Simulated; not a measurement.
# Valence spectra of W from ultraviolet to X-rays

Tungsten (W) (space group Im3̄m, No. 229), a = 3.165 Å. Computed with PBE (a plane-wave cutoff of 420 eV and 20 × 20 × 20 k-points); the density of states was taken on 32 × 32 × 32 k-points. Each shell's density of states is weighted with its atomic cross section and broadened (Gaussian of 0.35 eV, Lorentzian of 0.1 eV growing by 0.05 eV per eV of depth).

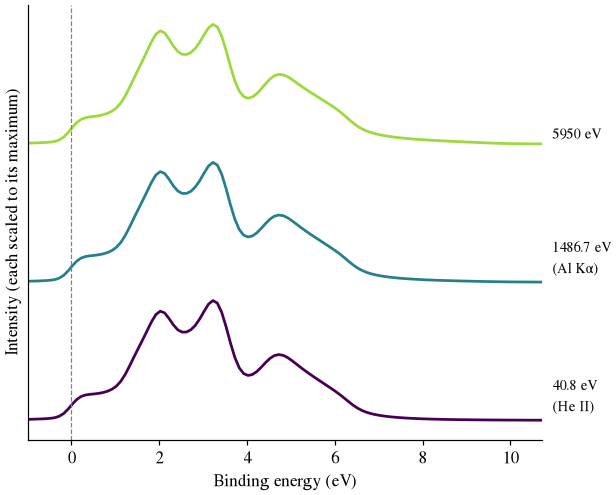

Shares of the plotted intensity:

```
    photon energy  W 5d (%)  W 6s (%)
  40.8 eV (He II)       100         0
1486.7 eV (Al Kα)        97         3
          5950 eV        92         7
```

W 6s gives 0 % of the plotted intensity at 40.8 eV and 7 % at 5950 eV.

The levels are Kohn–Sham ones, so measured peaks can lie elsewhere, and satellites and background are missing. Spin–orbit coupling is left out; with W it would split and shift some states.

Measured cost: 2 s on 4 threads of Arm Neoverse V2, shared host (SCF and DOS, PBE, W, 1 atom, k-mesh 20×20×20, cutoff 420 eV, dense mesh 32×32×32).
